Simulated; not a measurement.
# CrI2: exchange against strain, a fit and a prediction

One exchange coupling of CrI2 was computed for several values of isotropic strain. Fit a simple law to all rows but one, and predict the row left out.

Main program and level: unnamed code; PBEsol with U = 3.5 eV on Cr d; plane-wave spin-polarised DFT, collinear, PAW, exchange couplings from one run's states; PAW set soft_1.

In doubt: couplings from runs with rigid moments are approximate, which bears on exchange couplings and what follows from them.

## 1. Starting point

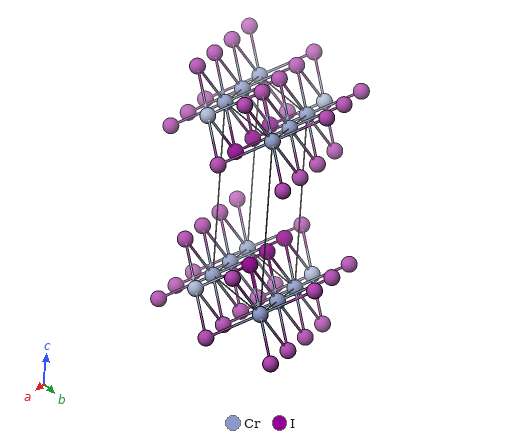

The starting structure, seen slightly off an axis (chromium light blue, iodine purple). Some periodic images of atoms are drawn too.

## 2. The reference run

The input, input.yaml:

```yaml
crystal:
  lattice:
    - [7.870904, -3.946966, 0.0]
    - [7.870904, 0.0, 0.0]
    - [-3.472495, 0.0, 7.313896]
  atoms:
    - { symbol: Cr, position: [0.0, 0.0, 0.0], spin: 3.8 }
    - { symbol: Cr, position: [0.5, 0.0, 0.0], spin: -3.8 }
    - { symbol: I, position: [0.0, 0.276363, 0.776738] }
    - { symbol: I, position: [0.5, 0.276363, 0.776738] }
    - { symbol: I, position: [0.0, 0.723637, 0.223262] }
    - { symbol: I, position: [0.5, 0.723637, 0.223262] }
magnetization:
  spin_polarized: true
kpoints:
  mp_grid: { grid: [4, 8, 4] }
  band_path:
    path:
      - [0.0, 0.0, 0.0]
      - [-0.5, 0.0, 0.0]
      - [-0.5, 0.0, 0.5]
      - [0.0, 0.0, 0.5]
      - [0.0, 0.0, 0.0]
      - [-0.5, -0.5, 0.5]
      - [-1.0, -0.5, 0.5]
    npoints: 11
hamiltonian:
  xc: pbesol
  hubbard:
    sites: [{ species: Cr, l: d, u_eff: 3.5, starting_ns: occupation_matrices }]
  pseudopotentials: { kind: paw, paw: { folder: soft_1 }, xc_functional: pbe }
scf:
  occupations: { method: fermi_dirac, width: 0.05 }
  lower_state_search: "off"
output:
  write_bands: true
  eigenstates:
    nscf_kmesh: { grid: [4, 8, 4] }
    top_band: c96
    exchange_couplings: { magnetic: [{ species: Cr }], moments: rigid }
checkpoint:
  read: ground.run
```

Command:

```
$ dft run input.yaml --threads 4 --pin off --max-ram 8192MiB --backend cpu --events-out ev --progress --plain --runs-dir out
```

Numbers of over 12 decimals in the logs are rounded to 6 here.

Log:

```text
[...]
k-point 0 ↑: bands = [... 44 lower, 4.2287, 4.2436, 4.3117, 4.6872, 6.7510, 8.4669, 8.4831, 9.1968, ... 11 higher]
  k-point 1 ↑: bands = [... 44 lower, 4.1498, 4.2139, 4.2590, 4.6777, 6.7342, 8.4986, 8.8736, 9.1780, ... 11 higher]
  k-point 2 ↑: bands = [... 44 lower, 4.0187, 4.1989, 4.2180, 4.6821, 6.7171, 8.5158, 9.1603, 9.2110, ... 11 higher]
  k-point 45 ↓: bands = [... 44 lower, 3.9350, 3.9574, 3.9797, 4.3137, 6.7565, 8.4359, 9.1864, 9.4403, ... 11 higher]
Occupation matrices written to <dir>
[key lines of the parts left out:]
SCF converged after 15 iterations
Magnetization: 0.0000 μB (48.0000 up, 48.0000 down)
Free energy (F): -36426.864204 eV
Fermi energy:    5.416348 eV
```

Run time: 2.3 min. Hardware: 4 threads of Arm Neoverse V1, shared host; peak memory 2.4 GiB.

The state is antiferromagnetic, the couplings are taken by the formula for rigid moments, and E = −Σ J_ij e_i·e_j over ordered pairs of unit vectors. The series follows the Cr–Cr pairs at 3.95 Å that are the strongest in this run. The other runs scale the cell and the atoms with it by 1 + ε, without relaxing, and converge the same order anew.

## 3. The series

| strain ε (%) | J (meV) | mean-field temperature (K) | largest moment (μB) | cheapest rotation on the mesh | gap |
| --- | --- | --- | --- | --- | --- |
| -4 | 0.7546 | 41.0 | 3.63 | negative | open |
| -2 | ? | ? | ? | ? | ? |
| -1 | 1.308 | 27.3 | 3.73 | negative | open |
| 0 | 1.404 | 24.7 | 3.76 | negative | open |
| +1 | 1.469 | 22.4 | 3.79 | negative | open |
| +2 | 1.505 | 20.4 | 3.82 | negative | open |
| +4 | 1.521 | 21.6 | 3.88 | negative | open |

The cheapest rotation is the lowest energy of a small turn of the moments; a negative one marks a state that is not the lowest by its couplings. Wanted: J at strain ε = -2 %.

## 4. The fit

J is a net of several terms, and no law is assured; as a first guess try a power of the distance, |J| ∝ d^(−n), a straight line of ln|J| against ln(1 + ε): ln|J| = a + b ln(1 + ε), with n = −b.

| x = ln(1 + ε) | y = ln\|J\| | x − x̄ | y − ȳ | fit |
| --- | --- | --- | --- | --- |
| -0.04082 | -0.2816 | -0.0438 | -0.538 | -0.1245 |
| -0.01005 | 0.2685 | -0.0131 | 0.0120 | 0.1429 |
| 0 | 0.3393 | -0.00302 | 0.0828 | 0.2303 |
| 0.009950 | 0.3846 | 0.00693 | 0.128 | 0.3168 |
| 0.01980 | 0.4088 | 0.0168 | 0.152 | 0.4024 |
| 0.03922 | 0.4194 | 0.0362 | 0.163 | 0.5711 |

With x̄ = 0.003017 and ȳ = 0.2565, least squares gives b = Σ(x − x̄)(y − ȳ)/Σ(x − x̄)² = 8.691 and a = ȳ − b x̄ = 0.2303. At x = -0.02020 the line gives y = 0.05471, so J = 1.06 meV.

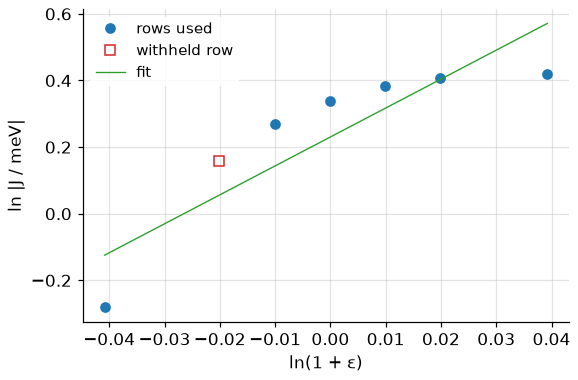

The straight-line fit, with the withheld run beside it.

## 5. Summary of results

```yaml
j_predicted_by_the_fit: 1.06 meV
j_of_the_withheld_run: 1.17 meV
mean_field_temperature_of_the_withheld_run: 30.3 K
largest_moment_of_the_withheld_run: 3.70 μB
its_cheapest_rotation_and_gap: negative, open
```

The fit predicts 1.06 meV, and the withheld run gave 1.17 meV: a miss of 9.9 %. The line holds the rows used within 18 % of J, so the simple law is only rough over this range. No exponent is read from so poor a fit. In 7 of the 7 runs the program gave no Tyablikov temperature (state not lowest). In every row the state is not the lowest by its own couplings, so another order may lie lower. At -4 another pair is stronger than the one followed. Where the cheapest rotation is negative the state is not the lowest by its own couplings, or nearly so, and the mean-field temperature can be that of another order; the fit is made on J alone. At constrained moments the reference run gives 2.50 meV for these pairs.

**Limits.** Leaving out the upper third of the empty bands moves the rigid couplings by up to 14 % in these runs, a measure of how firm the rows are. Computed site moments are counted inside spheres whose size follows the cell. Couplings at rigid moments can miss size and sign. Atoms were strained with the cell and not relaxed. Temperatures are mean-field values for classical spins, which lie above the model's own transition. Against total energies, these couplings put the other orders at 1.2 meV («ferro +», self-consistent 1.8) and 6.0 meV («antiferro q=(0,1/2,0) +−», self-consistent 9.4) a magnetic atom above «antiferro q=(1/2,1/2,0) +−» (free energies at a smearing of 0.05 eV; pairs out to 11.8 Å, the last 1 Å of which moves the sums by up to 0.19 meV; q in fractions of the reciprocal vectors of the smallest cell). The cell is a computed entry of a database, at its computed volume; whether it is the phase that this substance takes at low temperature was not checked, so the results belong to this structure alone. The program's own search for lower states was off in the run that this rests on.

[Logs and program files are shortened in this print: banners, set-up blocks, solver, clock and traceback lines can be left out without a mark of their own.]

[Logs are printed without paths, hosts, clocks, repeated set-up lines and the standing remarks that a program may print on its own settings, such as how far it seeks lower states.]

[Hosts, paths, dates, database ids (printed as entryN), source tags and the programs' standing remarks are cut or masked in the printed files.]

[Where a cell is said to come from a database of computed structures, the database is the Materials Project.]
